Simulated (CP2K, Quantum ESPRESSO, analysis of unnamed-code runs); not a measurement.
## Levels of S_i (6-fold void) in CdS (F-43m), rung by rung (CP2K)

We place the charge-transition levels of S_i (6-fold void) in CdS (F-43m) with atom-centred orbitals, then repeat the energies at other levels of method to see what holds. Model: a cell of 64 host atoms with 1 S put in.

Method: CP2K Gaussian and plane waves DFT, PBEsol, SR-DZVP basis, GTH potentials; charged supercells in a uniform background, point-charge correction with alignment at far sites; the defect is named by its starting site, which the atom put in leaves on relaxing, at some charges or all; energies and band edges count from a defect-free reference that was run again at each level, in CP2K 2026.2.

### 1. Set-up

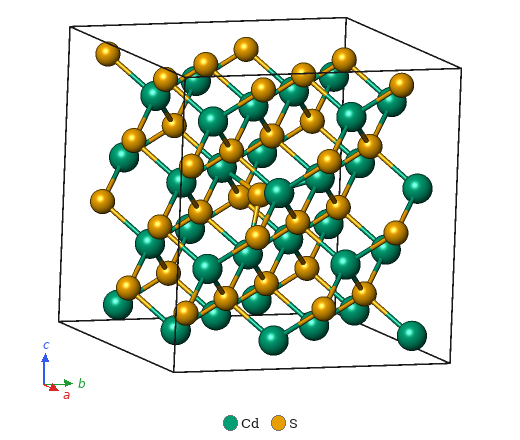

The starting structure, seen slightly off an axis (cadmium teal, sulfur orange).

The cell holds 65 atoms: 32 Cd and 33 S. Its edges and angles: a = 11.772 Å, b = 11.772 Å, c = 11.772 Å, α = 90.0°, β = 90.0°, γ = 90.0°. It derives from CdS (space group F-43m). Nearest the centre at fractional (0.687, 0.813, 0.688): S65 at 0.00 Å, S64 at 2.43 Å, S62 at 2.44 Å, Cd43 at 2.44 Å, S61 at 2.44 Å, Cd58 at 2.44 Å, Cd60 at 2.45 Å, S45 at 3.82 Å.

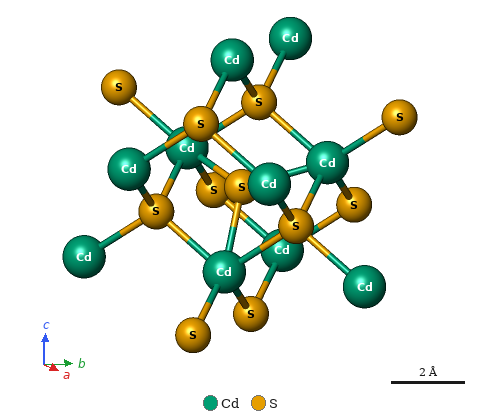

The atoms within 5 Å of the centre.

Known beforehand: the electronic dielectric constant, 7.56, and the static one, 11.23, from a response run on this crystal (DFPT, PBEsol, Quantum ESPRESSO) at that run's own cell.

The cell's shortest repeat is 11.8 Å.

The lattice is that of the generated start and is not relaxed at this level, so the cell is under some stress. The defect cells started from host positions that belonged to a slightly different cell and were relaxed from there (far atoms can keep part of that offset, which is not corrected); the defect-free reference was therefore run again, with its atoms relaxed in this cell from the symmetric sites after random displacements of about 0.02 Å, and all energies, band edges, site potentials and the largest displacements by state count from it. The distances above are those of the first positions.

### 2. Band edges

Levels are counted from the valence top, which comes from the defect-free supercell, zone centre alone; the energy of the host comes from the defect-free supercell at the defects' own k-points, so that the host's part of the sampling error cancels.

The reference run again (same program, basis, grids and k-point as the defect cells; input and log not shown here) gives a total energy of -48945.732 eV, 0.005 eV below the mismatched cell, a highest filled level at 3.016 eV and a lowest empty one at 3.898 eV on its own zero.

The gap at this level is 0.88 eV.

Test of the sampling: at the zone centre alone the host's energy lies 20 meV an atom above its value on a dense mesh of the primitive cell, both taken in plane waves, a warning that formation energies at this sampling may be off by tenths of an eV.

### 3. Relaxing each charge state

Each state starts from the atoms near the defect displaced at random, so that no symmetry of the ideal site is imposed. An odd electron count needs spin polarisation, and the total moment is held fixed to keep the state apart from its neighbours in spin. Charge −2 is shown in full.

The input, defect.inp:

```
&GLOBAL
  PROJECT defect
  RUN_TYPE GEO_OPT
  PRINT_LEVEL LOW
&END GLOBAL
&FORCE_EVAL
  METHOD QS
  &DFT
    BASIS_SET_FILE_NAME BASIS_MOLOPT
    POTENTIAL_FILE_NAME GTH_POTENTIALS
    CHARGE -2
    &MGRID
      CUTOFF 500
      REL_CUTOFF 45
      NGRIDS 5
    &END MGRID
    &QS
      METHOD GPW
      EPS_DEFAULT 1.0E-10
      EXTRAPOLATION USE_PREV_P
    &END QS
    &SCF
      SCF_GUESS ATOMIC
      EPS_SCF 1.0E-5
      MAX_SCF 150
      ADDED_MOS 16
      CHOLESKY OFF
      EPS_EIGVAL 1.0E-7
      &DIAGONALIZATION ON
        ALGORITHM STANDARD
      &END DIAGONALIZATION
      &MIXING ON
        METHOD BROYDEN_MIXING
        ALPHA 0.4
        BETA 1.5
        NBUFFER 8
      &END MIXING
      &SMEAR ON
        METHOD FERMI_DIRAC
        ELECTRONIC_TEMPERATURE [K] 116.045
      &END SMEAR
    &END SCF
    &XC
      &XC_FUNCTIONAL
        &GGA_X_PBE_SOL
        &END GGA_X_PBE_SOL
        &GGA_C_PBE_SOL
        &END GGA_C_PBE_SOL
      &END XC_FUNCTIONAL
    &END XC
    &PRINT
      &KPOINTS ON
      &END KPOINTS
      &MULLIKEN ON
        &EACH
          QS_SCF 0
          GEO_OPT 0
          CELL_OPT 0
          MD 0
        &END EACH
        ADD_LAST NUMERIC
      &END MULLIKEN
      &MO ON
        ENERGIES T
        OCCUPATION_NUMBERS T
        &EACH
          QS_SCF 0
          GEO_OPT 0
          CELL_OPT 0
          MD 0
        &END EACH
        ADD_LAST NUMERIC
      &END MO
      &E_DENSITY_CUBE ON
        STRIDE 2 2 2
        &EACH
          QS_SCF 0
          GEO_OPT 0
          CELL_OPT 0
          MD 0
        &END EACH
        ADD_LAST NUMERIC
      &END E_DENSITY_CUBE
      &V_HARTREE_CUBE ON
        STRIDE 2 2 2
        &EACH
          QS_SCF 0
          GEO_OPT 0
          CELL_OPT 0
          MD 0
        &END EACH
        ADD_LAST NUMERIC
      &END V_HARTREE_CUBE
    &END PRINT
  &END DFT
  &SUBSYS
    &CELL
      A 11.7718140000 0.0000000000 0.0000000000
      B 0.0000000000 11.7718140000 0.0000000000
      C 0.0000000000 0.0000000000 11.7718140000
      PERIODIC XYZ
    &END CELL
    &COORD
      Cd  0.0170386094 -0.0000553594 0.0033688281
      Cd  0.0159306094 2.9418246406 2.9519888281
      Cd  2.9490576094 0.0029946406 2.9520668281
      Cd  2.9385516094 2.9428196406 -0.0002821719
      S   1.4818446094 1.4722856406 1.4780948281
      S   1.4756186094 4.4191376406 4.4227648281
      S   4.4110796094 1.4808016406 4.4206898281
      S   4.4075916094 4.4101186406 1.4733248281
      Cd  0.0034936094 -0.0016043594 5.8841288281
      Cd  -0.0009293906 2.9453896406 8.8221218281
      Cd  2.9380796094 0.0012726406 8.8156188281
      Cd  2.9451706094 2.9517056406 5.8938088281
      S   1.4703356094 1.4749216406 7.3530398281
      S   1.4741496094 4.4160136406 10.2893078281
      S   4.4056876094 1.4710756406 10.2902298281
      S   4.4209286094 4.4192296406 7.3585308281
      Cd  0.0056866094 5.8823746406 0.0027488281
      Cd  0.0036256094 8.8252956406 2.9435448281
      Cd  2.9379986094 5.8822596406 2.9412558281
      Cd  2.9513616094 8.8255696406 0.0119928281
      S   1.4726646094 7.3555346406 1.4726298281
      S   1.4763896094 10.2907326406 4.4145468281
      S   4.4154016094 7.3517286406 4.4060908281
      S   4.4174306094 10.2980686406 1.4790998281
      Cd  -0.0030573906 5.8860566406 5.8907338281
      Cd  0.0170130331 8.8687429178 8.8283812365
      Cd  2.9487526094 5.8914336406 8.8256368281
      Cd  2.9481716094 8.8179896406 5.8811978281
      S   1.4740016094 7.3538996406 7.3533198281
      S   1.4813216094 10.2899376406 10.2953098281
      S   4.4181786094 7.3560106406 10.2997988281
      S   4.4212325011 10.2720010213 7.3043750362
      Cd  5.8793426094 0.0112146406 0.0054508281
      Cd  5.8803026094 2.9502016406 2.9498348281
      Cd  8.8245796094 0.0103806406 2.9373688281
      Cd  8.8326376094 2.9472176406 0.0058268281
      S   7.3504986094 1.4840366406 1.4732228281
      S   7.3560676094 4.4196756406 4.4132868281
      S   10.2955406094 1.4740116406 4.4146628281
      S   10.3055666094 4.4092456406 1.4788958281
      Cd  5.8889752656 -0.0370088166 5.8591631678
      Cd  5.8844376094 2.9414406406 8.8295858281
      Cd  8.8028711793 0.0016319830 8.8738258710
      Cd  8.8205026094 2.9434286406 5.8831748281
      S   7.3525013181 1.5069307994 7.3235791156
      S   7.3539436094 4.4134006406 10.2993518281
      S   10.3015336094 1.4719296406 10.2993488281
      S   10.2867976094 4.4158506406 7.3565538281
      Cd  5.8823486094 5.8827046406 0.0100138281
      Cd  5.8892876094 8.8229056406 2.9400098281
      Cd  8.8317116094 5.8814056406 2.9422748281
      Cd  8.8351703925 8.7959891802 -0.0346117486
      S   7.3597186094 7.3520966406 1.4736658281
      S   7.4016911118 10.2952859719 4.3931749410
      S   10.2948496094 7.3556816406 4.4144598281
      S   10.2981536094 10.2972236406 1.4725718281
      Cd  5.8863076094 5.8916206406 5.8836118281
      Cd  5.8616721952 8.7856282982 8.8194063826
      Cd  8.8442959774 5.9217920136 8.8064601890
      Cd  8.7882165895 8.8308252619 5.9094008070
      S   7.3894867437 7.3291159878 7.3486988802
      S   7.3895958147 10.2698103351 10.3158018834
      S   10.3328522225 7.3729551137 10.3150625885
      S   10.3054965092 10.2839413398 7.4080679490
      S   8.0798520305 9.6177604101 8.1001693622
    &END COORD
    &KIND Cd
      BASIS_SET DZVP-MOLOPT-SR-GTH-q12
      POTENTIAL GTH-PBE-q12
    &END KIND
    &KIND S
      BASIS_SET DZVP-MOLOPT-SR-GTH-q6
      POTENTIAL GTH-PBE-q6
    &END KIND
    &PRINT
      &ATOMIC_COORDINATES ON
      &END ATOMIC_COORDINATES
      &CELL ON
      &END CELL
    &END PRINT
  &END SUBSYS
  &PRINT
    &FORCES ON
    &END FORCES
  &END PRINT
&END FORCE_EVAL
&MOTION
  &GEO_OPT
    OPTIMIZER BFGS
    MAX_ITER 80
    MAX_FORCE [eV*angstrom^-1] 0.04
    RMS_FORCE [eV*angstrom^-1] 0.04
    MAX_DR 5.0E-2
    RMS_DR 3.0E-2
  &END GEO_OPT
  &PRINT
    &TRAJECTORY ON
    &END TRAJECTORY
    &CELL ON
    &END CELL
    &FORCES ON
    &END FORCES
    &RESTART OFF
    &END RESTART
    &RESTART_HISTORY OFF
    &END RESTART_HISTORY
  &END PRINT
&END MOTION
```

Started as:

```bash
OMP_NUM_THREADS=1 cp2k.psmp -i defect.inp -o defect.out
```

Numbers of over 12 decimals in the logs are rounded to 6 here.

What it wrote:

```text
CP2K| version string:                                       CP2K version 2026.2
 CP2K| Input file name                                                defect.inp

[...]
GLOBAL| Basis set file name                                        BASIS_MOLOPT
 GLOBAL| Potential file name                                      GTH_POTENTIALS
[...]
GLOBAL| Project name                                                     defect
 GLOBAL| Run type                                                        GEO_OPT
[...]
GLOBAL| Total number of message passing processes                             1
 GLOBAL| Number of threads for this process                                    1
[...]
CELL| Volume [angstrom^3]:                                          1631.286245
 CELL| Vector a [angstrom]:      11.772     0.000     0.000   |a| =    11.771814
 CELL| Vector b [angstrom]:       0.000    11.772     0.000   |b| =    11.771814
 CELL| Vector c [angstrom]:       0.000     0.000    11.772   |c| =    11.771814
 CELL| Angle (b,c), alpha [degree]:                                    90.000000
 CELL| Angle (a,c), beta  [degree]:                                    90.000000
 CELL| Angle (a,b), gamma [degree]:                                    90.000000
 CELL| Numerically orthorhombic:                                             YES
 CELL| Periodicity                                                           XYZ

[...]
TOTAL NUMBERS AND MAXIMUM NUMBERS

  Total number of            - Atomic kinds:                                   2
                             - Atoms:                                         65
                             - Shell sets:                                    65
                             - Shells:                                       389
                             - Primitive Cartesian functions:                292
                             - Cartesian basis functions:                   1422
                             - Spherical basis functions:                   1229

  Maximum angular momentum of- Orbital basis functions:                        3
                             - Local part of the GTH pseudopotential:          0
                             - Non-local part of the GTH pseudopotential:      4

 MODULE QUICKSTEP: ATOMIC COORDINATES IN ANGSTROM

   Atom Kind Element         X             Y             Z       Z(eff)     Mass
[... as in the input ...]

 SCF PARAMETERS         Density guess:                                    ATOMIC
                        --------------------------------------------------------
                        max_scf:                                             150
                        max_scf_history:                                       0
                        max_diis:                                              4
                        --------------------------------------------------------
                        eps_scf:                                        1.00E-05
                        eps_scf_history:                                0.00E+00
                        eps_diis:                                       1.00E-01
                        eps_eigval:                                     1.00E-07
                        --------------------------------------------------------
                        level_shift [a.u.]:                             0.000000
                        added MOs                                        16    0
                        --------------------------------------------------------
                        Mixing method:                            BROYDEN_MIXING
                                                charge density mixing in g-space
                        --------------------------------------------------------
                        Smear method:                                FERMI_DIRAC
                        Electronic temperature [K]:                        116.0
                        Electronic temperature [a.u.]:                  3.67E-04
                        Accuracy threshold:                             1.00E-10
                        --------------------------------------------------------
                        No outer SCF

 BFGS| Use rational function optimization for step estimation:                NO
 BFGS| Use model Hessian for initial guess:                                  YES
 BFGS| Restart Hessian:                                                       NO
 BFGS| Trust radius:                                                       0.472

[...]
***                     STARTING GEOMETRY OPTIMIZATION                      ***
 ***                                   BFGS                                  ***
[...]
Extrapolation method: initial_guess

 Number of electrons:                                                        584
 Number of occupied orbitals:                                                292
 Number of molecular orbitals:                                               308

 Number of orbital functions:                                               1229
 Number of independent orbital functions:                                   1229

 SCF WAVEFUNCTION OPTIMIZATION

  Step     Update method    Convergence         Total energy    Change
[...]
OPT| Maximum step size is converged                                         YES
 OPT|
 OPT| RMS step size                                                 0.0046454233
 OPT| Convergence limit for RMS step size                           0.0300000000
 OPT| RMS step size is converged                                             YES
 OPT|
 OPT| Maximum gradient                                              0.0007074120
 OPT| Convergence limit for maximum gradient                        0.0007778762
 OPT| Maximum gradient is converged                                          YES
 OPT|
 OPT| RMS gradient                                                  0.0001563164
 OPT| Convergence limit for RMS gradient                            0.0007778762
 OPT| RMS gradient is converged                                              YES
 OPT| **************************************************************************

[...]
***                    GEOMETRY OPTIMIZATION COMPLETED                      ***
[...]
write_final_structure: Optimization converged, writing XYZ file gladly:
  defect-FINAL-1_19.xyz

 write_final_structure: Optimization converged, writing CIF file gladly:
  defect-FINAL-1_19.cif

 write_final_structure: Done!

                    Reevaluating energy at the minimum

 Extrapolation method: previous_p

 Number of electrons:                                                        584
 Number of occupied orbitals:                                                292
 Number of molecular orbitals:                                               308

 Number of orbital functions:                                               1229
 Number of independent orbital functions:                                   1229

 SCF WAVEFUNCTION OPTIMIZATION

  Step     Update method    Convergence         Total energy    Change
  ------------------------------------------------------------------------------
     1 Broy./Diag. 0.40E+00     0.00001456     -1808.5554189439 -1.81E+03
     2 Broy./Diag. 0.40E+00     0.00000347     -1808.5554090336  9.91E-06

  *** SCF run converged in     2 steps ***

  Electronic density on regular grids:       -583.9999999969        0.0000000031
  Core density on regular grids:              581.9999999326       -0.0000000674
  Total charge density on r-space grids:       -2.0000000643
  Total charge density g-space grids:          -2.0000000643

  Overlap energy of the core charge distribution:               7.99355e-09
  Self energy of the core charge distribution:              -3161.366724
  Core Hamiltonian energy:                                    949.233021
  Hartree energy:                                             687.191754
  Exchange-correlation energy:                               -283.613461
  Electronic entropic energy:                                  -0.000000
  Fermi energy:                                                 0.204795

  Total energy:                                             -1808.555409
  Total energy (extrapolated to T->0):                      -1808.555409

 MO| EIGENVALUES AND OCCUPATION NUMBERS
 MO|
 MO|  Index      Eigenvalue [a.u.]        Eigenvalue [eV]             Occupation
 [... lower levels ...]
 MO|    283               0.086817               2.362397               2.000000
 MO|    284               0.087795               2.389012               2.000000
 MO|    285               0.088064               2.396348               2.000000
 MO|    286               0.089039               2.422862               2.000000
 MO|    287               0.110751               3.013682               2.000000
 MO|    288               0.113154               3.079066               2.000000
 MO|    289               0.113606               3.091378               2.000000
 MO|    290               0.118357               3.220649               2.000000
 MO|    291               0.129345               3.519648               2.000000
 MO|    292               0.147359               4.009833               2.000000
[...]
MO|    304               0.241667               6.576101               0.000000
 MO|    305               0.246424               6.705545               0.000000
 MO|    306               0.247096               6.723818               0.000000
 MO|    307               0.261282               7.109848               0.000000
 MO|    308               0.262958               7.155456               0.000000
 MO| Sum:                                                             584.000000
 MO| E(Fermi):            0.204795 a.u.          5.572761 eV
 MO| Band gap:            0.068900 a.u.          1.874856 eV

 The electron density is written in Cube    file format to the file:

 defect-ELECTRON_DENSITY-1_19.cube

 !-----------------------------------------------------------------------------!
                     Mulliken Population Analysis

 #  Atom  Element  Kind  Atomic population                           Net charge
       1     Cd       1         11.697571                              0.302429
       2     Cd       1         11.734094                              0.265906
       3     Cd       1         11.733211                              0.266789
       4     Cd       1         11.730744                              0.269256
       5     S        2          6.332982                             -0.332982
       6     S        2          6.333745                             -0.333745
       7     S        2          6.332799                             -0.332799
       8     S        2          6.331420                             -0.331420
       9     Cd       1         11.741713                              0.258287
      10     Cd       1         11.744348                              0.255652
[...]
61     S        2          6.297696                             -0.297696
      62     S        2          6.127651                             -0.127651
      63     S        2          6.300254                             -0.300254
      64     S        2          6.306912                             -0.306912
      65     S        2          6.034028                             -0.034028
 # Total charge                            584.000000                 -2.000000

 !-----------------------------------------------------------------------------!

 ENERGY| Total FORCE_EVAL ( QS ) energy [hartree]          -1808.555409
```

Elapsed: 51 min, on 1 thread of Arm Neoverse V1, shared host; peak memory 3 GiB.

The trajectory file begins after the first move, so step 0 below is not the start; the moves count from the displaced start. The last entry is the final structure solved once more.

[end of part 1 of 2]

[Logs are printed without paths, hosts, clocks, repeated set-up lines and the standing remarks that a program may print on its own settings, such as how far it seeks lower states.]

[Hosts, paths, dates, database ids (printed as entryN), source tags and the programs' standing remarks are cut or masked in the printed files.]

[For some hosts the program warned that the k-mesh of the response run may be too coarse for force constants and the static dielectric constant; such warnings are not shown here.]

[Charge tables in the logs are Mulliken or Hirshfeld populations, whose sizes and signs can differ; where basis functions stand at a vacancy, SIESTA counts their charge against the missing atom's valence.]

[In relaxation paths of CP2K, step 0 can be the structure after the first move, since the trajectory file begins there, and the last row can be the final structure solved once more.]

[This study's Quantum ESPRESSO runs used version 7.5.]
